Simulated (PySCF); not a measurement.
# Ways to converge the SCF of AlB (triplet)

The same problem is solved with other solver options, one edit a run.

Program: PySCF 2.14.0. Level of theory: method and basis as typed in the scripts. These are calculated values, not measurements.

2 further runs of the same task are left out: 2 that didn't finish.

**1. The starting structure**

AlB (triplet): 2 atoms, charge 0, spin multiplicity 3.

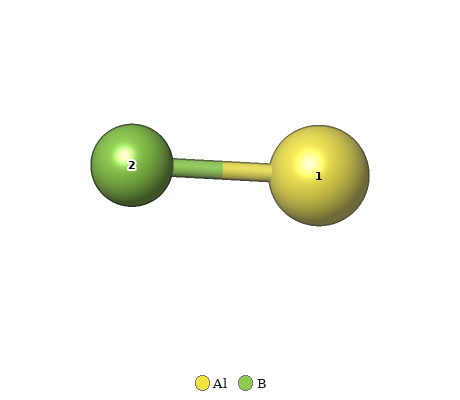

As it starts; aluminium yellow, boron green; atoms are numbered from 1 in the order of the file.

**2. Base script**

File input.py:

```python
from pyscf import gto, dft
from pyscf.geomopt.geometric_solver import optimize

mol = gto.M(
    atom='Al 0 0 0; B 0 0 2.01',
    basis='lanl2dz',
    ecp={'Al': 'lanl2dz'},
    charge=0,
    spin=2,
    symmetry=True,
    verbose=4,
)
mf = dft.ROKS(mol, xc='wb97x')
mf.kernel()
g = mf.nuc_grad_method()
g.grid_response = True
mol_eq = optimize(g.as_scanner(), maxsteps=30)
print('optimised geometry (angstrom)')
print(mol_eq.tostring('raw'))
print('orbital energies (hartree):', mf.mo_energy[..., max(0, mol.nelec[1]-3):mol.nelec[0]+3].round(4))
```

On the command line:

```bash
$ OMP_NUM_THREADS=1 python input.py
```

Its log is not repeated here.

It gives: at the starting geometry E(SCF) = -26.616494 Eh, 10 cycles, optimised bond 2.114 Å in 5 steps; the optimisation lowers the energy by 0.054 eV.

The triplet is typed in the script; nothing here shows that it is the ground state.

**3. Second-order solver on**

Run 1 changes second-order solver: off → on.

Edit input.py of step 2 so:

```diff
@@ -13,2 +13,3 @@
 mf = dft.ROKS(mol, xc='wb97x')
+mf = mf.newton()
 mf.kernel()
```

On the command line:

```bash
$ OMP_NUM_THREADS=1 python input.py
```

The program printed:

```text
PySCF version 2.14.0

[INPUT] verbose = 4
[INPUT] num. atoms = 2
[INPUT] num. electrons = 8
[INPUT] charge = 0
[INPUT] spin (= nelec alpha-beta = 2S) = 2
[INPUT] symmetry True subgroup None
[INPUT] Mole.unit = angstrom
[INPUT] Symbol           X                Y                Z      unit          X                Y                Z       unit  Magmom
[INPUT]  1 Al     0.000000000000   0.000000000000   0.000000000000 AA    0.000000000000   0.000000000000   0.000000000000 Bohr   0.0
[INPUT]  2 B      0.000000000000   0.000000000000   2.010000000000 AA    0.000000000000   0.000000000000   3.798349510376 Bohr   0.0

nuclear repulsion = 3.94908366358209
point group symmetry = Coov
symmetry origin: [0.         0.         1.05509709]
symmetry axis x: [1. 0. 0.]
symmetry axis y: [0. 1. 0.]
symmetry axis z: [0. 0. 1.]
num. orbitals of irrep A1 = 9
num. orbitals of irrep E1x = 4
num. orbitals of irrep E1y = 4
number of shells = 9
number of NR pGTOs = 37
number of NR cGTOs = 17
basis = lanl2dz
ecp = {'Al': 'lanl2dz'}
Freeze 0 electrons in irreps []
    8 free electrons in irreps A1 E1x E1y

******** <class 'pyscf.soscf.newton_ah.SecondOrderSymAdaptedROKS'> ********
method = SecondOrderSymAdaptedROKS
initial guess = minao
damping factor = 0
level_shift factor = 0
DIIS = <class 'pyscf.scf.diis.CDIIS'>
diis_start_cycle = 1
diis_space = 8
diis_damp = 0
SCF conv_tol = 1e-09
SCF conv_tol_grad = None
SCF max_cycles = 50
direct_scf = True
direct_scf_tol = 1e-13
num. doubly occ = 3  num. singly occ = 2
XC library pyscf.dft.libxc version 7.0.0
    S. Lehtola, C. Steigemann, M. J.T. Oliveira, and M. A.L. Marques.,  SoftwareX 7, 1–5 (2018)
XC functionals = wb97x
    J.-D. Chai and M. Head-Gordon.,  J. Chem. Phys. 128, 084106 (2008)
radial grids:
    Treutler-Ahlrichs [JCP 102, 346 (1995); DOI:10.1063/1.469408] (M4) radial grids

becke partition: Becke, JCP 88, 2547 (1988); DOI:10.1063/1.454033
pruning grids: <function nwchem_prune>
grids dens level: 3
symmetrized grids: True
atomic radii adjust function: <function treutler_atomic_radii_adjust>
small_rho_cutoff = 0
******** <class 'pyscf.dft.rks_symm.SymAdaptedROKS'> Newton solver flags ********
SCF tol = 1e-09
conv_tol_grad = None
max. SCF cycles = 50
direct_scf = True
direct_scf_tol = 1e-13
max_cycle_inner = 12
max_stepsize = 0.05
ah_start_tol = 1e+09
ah_level_shift = 0
ah_conv_tol = 1e-12
ah_lindep = 1e-14
ah_start_cycle = 1
ah_max_cycle = 40
ah_grad_trust_region = 2.5
kf_interval = 4
kf_trust_region = 5
canonicalization = True
Set conv_tol_grad to 3.16228e-05
tot grids = 33232
HOMO (E1y) = -0.0532874612002941  LUMO (A1) = -0.0268749946388538
Initial guess E= -26.5631557984011  |g|= 0.206746
macro= 0  E= -26.6163343196546  delta_E= -0.0531785  |g|= 0.0354753  3 KF 10 JK
macro= 1  E= -26.6164935282566  delta_E= -0.000159209  |g|= 2.1554e-05  3 KF 10 JK
macro= 2  E= -26.6164935282566  delta_E= -3.19744e-14  |g|= 3.83888e-06  1 KF 2 JK
Canonicalize SCF orbitals
macro X = 3  E=-26.6164935282566  |g|= 3.83888e-06  total 8 KF 26 JK
converged SCF energy = -26.6164935282566
Create scanner for <class 'pyscf.grad.roks.Gradients'>
Create scanner for <class 'pyscf.soscf.newton_ah.SecondOrderSymAdaptedROKS'>
input.py

Current date and time:

#|     Arguments passed to driver run_optimizer():      |#
logIni                    <dir>
maxiter                   30
----------------------------------------------------------
Custom engine selected.
Bonds will be generated from interatomic distances less than 1.20 times sum of covalent radii
6 internal coordinates being used (instead of 6 Cartesians)
Internal coordinate system (atoms numbered from 1):
Distance 1-2
Translation-X 1-2
Translation-Y 1-2
Translation-Z 1-2
Rotation-A 1-2
Rotation-B 1-2
Rotation-C 1-2
> ===== Optimization Info: ====
> Job type: Energy minimization
> Maximum number of optimization cycles: 30
> Initial / maximum trust radius (Angstrom): 0.100 / 0.300
> Convergence Criteria:
> Will converge when all 5 criteria are reached:
>  |Delta-E| < 1.00e-06
>  RMS-Grad  < 3.00e-04
>  Max-Grad  < 4.50e-04
>  RMS-Disp  < 1.20e-03
>  Max-Disp  < 1.80e-03
> === End Optimization Info ===

Geometry optimization cycle 1
Cartesian coordinates (Angstrom)
 Atom        New coordinates             dX        dY        dZ
  Al   0.000000   0.000000   0.000000    0.000000  0.000000  0.000000
   B   0.000000   0.000000   2.010000    0.000000  0.000000  0.000000

WARN: Mole.unit (angstrom) is changed to Bohr

New geometry
   1 Al     0.000000000000   0.000000000000   0.000000000000 AA    0.000000000000   0.000000000000   0.000000000000 Bohr
   2 B      0.000000000000   0.000000000000   2.010000000000 AA    0.000000000000   0.000000000000   3.798349510376 Bohr
Freeze 0 electrons in irreps []
    8 free electrons in irreps A1 E1x E1y

******** <class 'pyscf.scf.hf.SecondOrderSymAdaptedROKS_Scanner'> ********
method = SecondOrderSymAdaptedROKS_Scanner
initial guess = minao
damping factor = 0
level_shift factor = 0
DIIS = <class 'pyscf.scf.diis.CDIIS'>
diis_start_cycle = 1
diis_space = 8
diis_damp = 0
SCF conv_tol = 1e-09
SCF conv_tol_grad = None
SCF max_cycles = 50
direct_scf = True
direct_scf_tol = 1e-13
num. doubly occ = 3  num. singly occ = 2
XC library pyscf.dft.libxc version 7.0.0
    S. Lehtola, C. Steigemann, M. J.T. Oliveira, and M. A.L. Marques.,  SoftwareX 7, 1–5 (2018)
XC functionals = wb97x
    J.-D. Chai and M. Head-Gordon.,  J. Chem. Phys. 128, 084106 (2008)
radial grids:
    Treutler-Ahlrichs [JCP 102, 346 (1995); DOI:10.1063/1.469408] (M4) radial grids

becke partition: Becke, JCP 88, 2547 (1988); DOI:10.1063/1.454033
pruning grids: <function nwchem_prune>
grids dens level: 3
symmetrized grids: True
atomic radii adjust function: <function treutler_atomic_radii_adjust>
small_rho_cutoff = 0
******** <class 'pyscf.dft.rks_symm.SymAdaptedROKS'> Newton solver flags ********
SCF tol = 1e-09
conv_tol_grad = None
max. SCF cycles = 50
direct_scf = True
direct_scf_tol = 1e-13
max_cycle_inner = 12
max_stepsize = 0.05
ah_start_tol = 1e+09
ah_level_shift = 0
ah_conv_tol = 1e-12
ah_lindep = 1e-14
ah_start_cycle = 1
ah_max_cycle = 40
ah_grad_trust_region = 2.5
kf_interval = 4
kf_trust_region = 5
canonicalization = True
Set conv_tol_grad to 3.16228e-05
tot grids = 33232
HOMO (E1y) = -0.150165650270169  LUMO (A1) = -0.0456786031361749
Initial guess E= -26.6164935282624  |g|= 6.43518e-07
macro= 0  E= -26.6164935282627  delta_E= -2.77112e-13  |g|= 6.43518e-07  1 KF 2 JK
Canonicalize SCF orbitals
macro X = 1  E=-26.6164935282627  |g|= 6.43518e-07  total 2 KF 4 JK
converged SCF energy = -26.6164935282627

******** <class 'pyscf.grad.rhf.Gradients_Scanner'> for <class 'pyscf.scf.hf.SecondOrderSymAdaptedROKS_Scanner'> ********
unit = Eh/Bohr
grid_response = True
--------------- SecondOrderSymAdaptedROKS_Scanner gradients ---------------
         x                y                z
0 Al     0.0000000000     0.0000000000     0.0217870146
1 B     0.0000000000     0.0000000000    -0.0217870146
----------------------------------------------
cycle 1: E = -26.6164935283  dE = -26.6165  norm(grad) = 0.0308115
Step    0 : Gradient = 2.179e-02/2.179e-02 (rms/max) Energy = -26.6164935283
Hessian Eigenvalues: 5.00000e-02 5.00000e-02 5.00000e-02 ... 5.00000e-02 5.00000e-02 1.47005e-01

Geometry optimization cycle 2
Cartesian coordinates (Angstrom)
 Atom        New coordinates             dX        dY        dZ
  Al   0.000000   0.000000  -0.039214    0.000000  0.000000 -0.039214
   B   0.000000   0.000000   2.049214    0.000000  0.000000  0.039214
New geometry
   1 Al     0.000000000000   0.000000000000  -0.039213589895 AA    0.000000000000   0.000000000000  -0.074102945263 Bohr
   2 B      0.000000000000   0.000000000000   2.049213589895 AA    0.000000000000   0.000000000000   3.872452455639 Bohr
Freeze 0 electrons in irreps []
    8 free electrons in irreps A1 E1x E1y

******** <class 'pyscf.scf.hf.SecondOrderSymAdaptedROKS_Scanner'> ********
method = SecondOrderSymAdaptedROKS_Scanner
initial guess = minao
damping factor = 0
level_shift factor = 0
DIIS = <class 'pyscf.scf.diis.CDIIS'>
diis_start_cycle = 1
diis_space = 8
diis_damp = 0
SCF conv_tol = 1e-09
SCF conv_tol_grad = None
SCF max_cycles = 50
direct_scf = True
direct_scf_tol = 1e-13
num. doubly occ = 3  num. singly occ = 2
XC library pyscf.dft.libxc version 7.0.0
    S. Lehtola, C. Steigemann, M. J.T. Oliveira, and M. A.L. Marques.,  SoftwareX 7, 1–5 (2018)
XC functionals = wb97x
    J.-D. Chai and M. Head-Gordon.,  J. Chem. Phys. 128, 084106 (2008)
radial grids:
    Treutler-Ahlrichs [JCP 102, 346 (1995); DOI:10.1063/1.469408] (M4) radial grids

becke partition: Becke, JCP 88, 2547 (1988); DOI:10.1063/1.454033
pruning grids: <function nwchem_prune>
grids dens level: 3
symmetrized grids: True
atomic radii adjust function: <function treutler_atomic_radii_adjust>
small_rho_cutoff = 0
******** <class 'pyscf.dft.rks_symm.SymAdaptedROKS'> Newton solver flags ********
SCF tol = 1e-09
conv_tol_grad = None
max. SCF cycles = 50
direct_scf = True
direct_scf_tol = 1e-13
max_cycle_inner = 12
max_stepsize = 0.05
ah_start_tol = 1e+09
ah_level_shift = 0
ah_conv_tol = 1e-12
ah_lindep = 1e-14
ah_start_cycle = 1
ah_max_cycle = 40
ah_grad_trust_region = 2.5
kf_interval = 4
kf_trust_region = 5
canonicalization = True
Set conv_tol_grad to 3.16228e-05
tot grids = 33232
HOMO (E1y) = -0.151320984915287  LUMO (A1) = -0.0506645410643518
Initial guess E= -26.618341342579  |g|= 0.00655449
macro= 0  E= -26.6183799864206  delta_E= -3.86438e-05  |g|= 2.46563e-05  3 KF 10 JK
macro= 1  E= -26.6183799864206  delta_E= 0  |g|= 2.05262e-06  1 KF 2 JK
Canonicalize SCF orbitals
macro X = 2  E=-26.6183799864206  |g|= 2.05262e-06  total 5 KF 15 JK
converged SCF energy = -26.6183799864206

******** <class 'pyscf.grad.rhf.Gradients_Scanner'> for <class 'pyscf.scf.hf.SecondOrderSymAdaptedROKS_Scanner'> ********
unit = Eh/Bohr
grid_response = True
--------------- SecondOrderSymAdaptedROKS_Scanner gradients ---------------
         x                y                z
0 Al     0.0000000000     0.0000000000     0.0045782549
1 B     0.0000000000     0.0000000000    -0.0045782549
----------------------------------------------
cycle 2: E = -26.6183799864  dE = -0.00188646  norm(grad) = 0.00647463
Step    1 : Displace = 3.921e-02/3.921e-02 (rms/max) Trust = 1.000e-01 (=) Grad = 4.578e-03/4.578e-03 (rms/max) E (change) = -26.6183799864 (-1.886e-03) Quality = 1.168
Hessian Eigenvalues: 5.00000e-02 5.00000e-02 5.00000e-02 ... 5.00000e-02 5.00000e-02 1.16114e-01

Geometry optimization cycle 3
Cartesian coordinates (Angstrom)
 Atom        New coordinates             dX        dY        dZ
  Al   0.000000   0.000000  -0.049646    0.000000  0.000000 -0.010432
   B   0.000000   0.000000   2.059646    0.000000  0.000000  0.010432
New geometry
   1 Al     0.000000000000   0.000000000000  -0.049646056564 AA    0.000000000000   0.000000000000  -0.093817450070 Bohr
   2 B      0.000000000000   0.000000000000   2.059646056564 AA    0.000000000000   0.000000000000   3.892166960446 Bohr
Freeze 0 electrons in irreps []
    8 free electrons in irreps A1 E1x E1y

******** <class 'pyscf.scf.hf.SecondOrderSymAdaptedROKS_Scanner'> ********
method = SecondOrderSymAdaptedROKS_Scanner
initial guess = minao
damping factor = 0
level_shift factor = 0
DIIS = <class 'pyscf.scf.diis.CDIIS'>
diis_start_cycle = 1
diis_space = 8
diis_damp = 0
SCF conv_tol = 1e-09
SCF conv_tol_grad = None
SCF max_cycles = 50
direct_scf = True
direct_scf_tol = 1e-13
num. doubly occ = 3  num. singly occ = 2
XC library pyscf.dft.libxc version 7.0.0
    S. Lehtola, C. Steigemann, M. J.T. Oliveira, and M. A.L. Marques.,  SoftwareX 7, 1–5 (2018)
XC functionals = wb97x
    J.-D. Chai and M. Head-Gordon.,  J. Chem. Phys. 128, 084106 (2008)
radial grids:
    Treutler-Ahlrichs [JCP 102, 346 (1995); DOI:10.1063/1.469408] (M4) radial grids

becke partition: Becke, JCP 88, 2547 (1988); DOI:10.1063/1.454033
pruning grids: <function nwchem_prune>
grids dens level: 3
symmetrized grids: True
atomic radii adjust function: <function treutler_atomic_radii_adjust>
small_rho_cutoff = 0
******** <class 'pyscf.dft.rks_symm.SymAdaptedROKS'> Newton solver flags ********
SCF tol = 1e-09
conv_tol_grad = None
max. SCF cycles = 50
direct_scf = True
direct_scf_tol = 1e-13
max_cycle_inner = 12
max_stepsize = 0.05
ah_start_tol = 1e+09
ah_level_shift = 0
ah_conv_tol = 1e-12
ah_lindep = 1e-14
ah_start_cycle = 1
ah_max_cycle = 40
ah_grad_trust_region = 2.5
kf_interval = 4
kf_trust_region = 5
canonicalization = True
Set conv_tol_grad to 3.16228e-05
tot grids = 33232
HOMO (E1y) = -0.146072137296169  LUMO (A1) = -0.0473188077079141
Initial guess E= -26.6184827940365  |g|= 0.00169175
macro= 0  E= -26.6184854394693  delta_E= -2.64543e-06  |g|= 0.000134136  2 KF 8 JK
macro= 1  E= -26.6184854394693  delta_E= -7.10543e-15  |g|= 5.70808e-06  1 KF 2 JK
Canonicalize SCF orbitals
macro X = 2  E=-26.6184854394693  |g|= 5.70808e-06  total 4 KF 13 JK
converged SCF energy = -26.6184854394693

******** <class 'pyscf.grad.rhf.Gradients_Scanner'> for <class 'pyscf.scf.hf.SecondOrderSymAdaptedROKS_Scanner'> ********
unit = Eh/Bohr
grid_response = True
--------------- SecondOrderSymAdaptedROKS_Scanner gradients ---------------
         x                y                z
0 Al     0.0000000000     0.0000000000     0.0008363439
1 B     0.0000000000     0.0000000000    -0.0008363439
----------------------------------------------
cycle 3: E = -26.6184854395  dE = -0.000105453  norm(grad) = 0.00118277
Step    2 : Displace = 1.043e-02/1.043e-02 (rms/max) Trust = 1.414e-01 (+) Grad = 8.363e-04/8.363e-04 (rms/max) E (change) = -26.6184854395 (-1.055e-04) Quality = 1.168
Hessian Eigenvalues: 5.00000e-02 5.00000e-02 5.00000e-02 ... 5.00000e-02 5.00000e-02 9.49025e-02

Geometry optimization cycle 4
Cartesian coordinates (Angstrom)
 Atom        New coordinates             dX        dY        dZ
  Al   0.000000   0.000000  -0.051978    0.000000  0.000000 -0.002332
   B   0.000000   0.000000   2.061978    0.000000  0.000000  0.002332
New geometry
   1 Al     0.000000000000   0.000000000000  -0.051977787682 AA    0.000000000000   0.000000000000  -0.098223783280 Bohr
   2 B      0.000000000000   0.000000000000   2.061977787682 AA    0.000000000000   0.000000000000   3.896573293656 Bohr
Freeze 0 electrons in irreps []
    8 free electrons in irreps A1 E1x E1y

******** <class 'pyscf.scf.hf.SecondOrderSymAdaptedROKS_Scanner'> ********
method = SecondOrderSymAdaptedROKS_Scanner
initial guess = minao
damping factor = 0
level_shift factor = 0
DIIS = <class 'pyscf.scf.diis.CDIIS'>
diis_start_cycle = 1
diis_space = 8
diis_damp = 0
SCF conv_tol = 1e-09
SCF conv_tol_grad = None
SCF max_cycles = 50
direct_scf = True
direct_scf_tol = 1e-13
num. doubly occ = 3  num. singly occ = 2
XC library pyscf.dft.libxc version 7.0.0
    S. Lehtola, C. Steigemann, M. J.T. Oliveira, and M. A.L. Marques.,  SoftwareX 7, 1–5 (2018)
XC functionals = wb97x
    J.-D. Chai and M. Head-Gordon.,  J. Chem. Phys. 128, 084106 (2008)
radial grids:
    Treutler-Ahlrichs [JCP 102, 346 (1995); DOI:10.1063/1.469408] (M4) radial grids

becke partition: Becke, JCP 88, 2547 (1988); DOI:10.1063/1.454033
pruning grids: <function nwchem_prune>
grids dens level: 3
symmetrized grids: True
atomic radii adjust function: <function treutler_atomic_radii_adjust>
small_rho_cutoff = 0
******** <class 'pyscf.dft.rks_symm.SymAdaptedROKS'> Newton solver flags ********
SCF tol = 1e-09
conv_tol_grad = None
max. SCF cycles = 50
direct_scf = True
direct_scf_tol = 1e-13
max_cycle_inner = 12
max_stepsize = 0.05
ah_start_tol = 1e+09
ah_level_shift = 0
ah_conv_tol = 1e-12
ah_lindep = 1e-14
ah_start_cycle = 1
ah_max_cycle = 40
ah_grad_trust_region = 2.5
kf_interval = 4
kf_trust_region = 5
canonicalization = True
Set conv_tol_grad to 3.16228e-05
tot grids = 33232
HOMO (E1y) = -0.144682990429289  LUMO (A1) = -0.0463970018611328
Initial guess E= -26.6184891085337  |g|= 0.000375855
macro= 0  E= -26.6184892396582  delta_E= -1.31125e-07  |g|= 2.92499e-05  2 KF 6 JK
macro= 1  E= -26.6184892396583  delta_E= -2.13163e-14  |g|= 1.08102e-05  1 KF 2 JK
Canonicalize SCF orbitals
macro X = 2  E=-26.6184892396583  |g|= 1.08102e-05  total 4 KF 11 JK
converged SCF energy = -26.6184892396583

******** <class 'pyscf.grad.rhf.Gradients_Scanner'> for <class 'pyscf.scf.hf.SecondOrderSymAdaptedROKS_Scanner'> ********
unit = Eh/Bohr
grid_response = True
--------------- SecondOrderSymAdaptedROKS_Scanner gradients ---------------
         x                y                z
0 Al     0.0000000000     0.0000000000     0.0000425098
1 B     0.0000000000     0.0000000000    -0.0000425098
----------------------------------------------
cycle 4: E = -26.6184892397  dE = -3.80019e-06  norm(grad) = 6.01179e-05
Step    3 : Displace = 2.332e-03/2.332e-03 (rms/max) Trust = 2.000e-01 (+) Grad = 4.251e-05/4.251e-05 (rms/max) E (change) = -26.6184892397 (-3.800e-06) Quality = 1.031
Hessian Eigenvalues: 5.00000e-02 5.00000e-02 5.00000e-02 ... 5.00000e-02 5.00000e-02 9.00788e-02

Geometry optimization cycle 5
Cartesian coordinates (Angstrom)
 Atom        New coordinates             dX        dY        dZ
  Al   0.000000   0.000000  -0.052103    0.000000  0.000000 -0.000125
   B   0.000000   0.000000   2.062103    0.000000  0.000000  0.000125
New geometry
   1 Al     0.000000000000   0.000000000000  -0.052102651752 AA    0.000000000000   0.000000000000  -0.098459742175 Bohr
   2 B      0.000000000000   0.000000000000   2.062102651752 AA    0.000000000000   0.000000000000   3.896809252551 Bohr
Freeze 0 electrons in irreps []
    8 free electrons in irreps A1 E1x E1y

******** <class 'pyscf.scf.hf.SecondOrderSymAdaptedROKS_Scanner'> ********
method = SecondOrderSymAdaptedROKS_Scanner
initial guess = minao
damping factor = 0
level_shift factor = 0
DIIS = <class 'pyscf.scf.diis.CDIIS'>
diis_start_cycle = 1
diis_space = 8
diis_damp = 0
SCF conv_tol = 1e-09
SCF conv_tol_grad = None
SCF max_cycles = 50
direct_scf = True
direct_scf_tol = 1e-13
num. doubly occ = 3  num. singly occ = 2
XC library pyscf.dft.libxc version 7.0.0
    S. Lehtola, C. Steigemann, M. J.T. Oliveira, and M. A.L. Marques.,  SoftwareX 7, 1–5 (2018)
XC functionals = wb97x
    J.-D. Chai and M. Head-Gordon.,  J. Chem. Phys. 128, 084106 (2008)
radial grids:
    Treutler-Ahlrichs [JCP 102, 346 (1995); DOI:10.1063/1.469408] (M4) radial grids

becke partition: Becke, JCP 88, 2547 (1988); DOI:10.1063/1.454033
pruning grids: <function nwchem_prune>
grids dens level: 3
symmetrized grids: True
atomic radii adjust function: <function treutler_atomic_radii_adjust>
small_rho_cutoff = 0
******** <class 'pyscf.dft.rks_symm.SymAdaptedROKS'> Newton solver flags ********
SCF tol = 1e-09
conv_tol_grad = None
max. SCF cycles = 50
direct_scf = True
direct_scf_tol = 1e-13
max_cycle_inner = 12
max_stepsize = 0.05
ah_start_tol = 1e+09
ah_level_shift = 0
ah_conv_tol = 1e-12
ah_lindep = 1e-14
ah_start_cycle = 1
ah_max_cycle = 40
ah_grad_trust_region = 2.5
kf_interval = 4
kf_trust_region = 5
canonicalization = True
Set conv_tol_grad to 3.16228e-05
tot grids = 33232
HOMO (E1y) = -0.144362063233356  LUMO (A1) = -0.0461463071516097
Initial guess E= -26.6184892462059  |g|= 2.08473e-05
macro= 0  E= -26.6184892466323  delta_E= -4.2639e-10  |g|= 2.08473e-05  1 KF 3 JK
Canonicalize SCF orbitals
macro X = 1  E=-26.6184892466323  |g|= 2.08473e-05  total 2 KF 5 JK
converged SCF energy = -26.6184892466323

******** <class 'pyscf.grad.rhf.Gradients_Scanner'> for <class 'pyscf.scf.hf.SecondOrderSymAdaptedROKS_Scanner'> ********
unit = Eh/Bohr
grid_response = True
--------------- SecondOrderSymAdaptedROKS_Scanner gradients ---------------
         x                y                z
0 Al     0.0000000000     0.0000000000    -0.0000001418
1 B     0.0000000000     0.0000000000     0.0000001418
----------------------------------------------
cycle 5: E = -26.6184892466  dE = -6.974e-09  norm(grad) = 2.00512e-07
Step    4 : Displace = 1.249e-04/1.249e-04 (rms/max) Trust = 2.828e-01 (+) Grad = 1.418e-07/1.418e-07 (rms/max) E (change) = -26.6184892466 (-6.974e-09) Quality = 0.695
Hessian Eigenvalues: 5.00000e-02 5.00000e-02 5.00000e-02 ... 5.00000e-02 5.00000e-02 9.00788e-02
Converged! =D

    #| If this code has benefited your research, please support us by citing: |#
    #| Wang, L.-P.; Song, C.C. (2016) "Geometry optimization made simple with |#
    #| translation and rotation coordinates", J. Chem, Phys. 144, 214108.     |#
    #|                                     |#
optimised geometry (angstrom)
Al          0.00000000        0.00000000       -0.05210265
B           0.00000000        0.00000000        2.06210265
orbital energies (hartree): [-6.9092 -0.5662 -0.341  -0.1502 -0.1502 -0.0457  0.0444  0.0444]
```

Run time: 4.2 s. Hardware: 1 thread of AMD EPYC 9R45, shared host; peak memory 0.21 GiB.

This run: at the starting geometry E(SCF) = -26.616494 Eh (no change), 3 macro-iterations, optimised bond 2.114 Å in 5 steps; the optimisation lowers the energy by 0.054 eV.

Step by step:

```csv
step,energy from step 1 (hartree)
1,0.000000
2,-0.001886
3,-0.001992
4,-0.001996
5,-0.001996
```

The bond:

```csv
bond,before (Å),after (Å),change (Å)
Al1–B2,2.010,2.114,+0.104
```

(Part 1 of 2 ends here.)
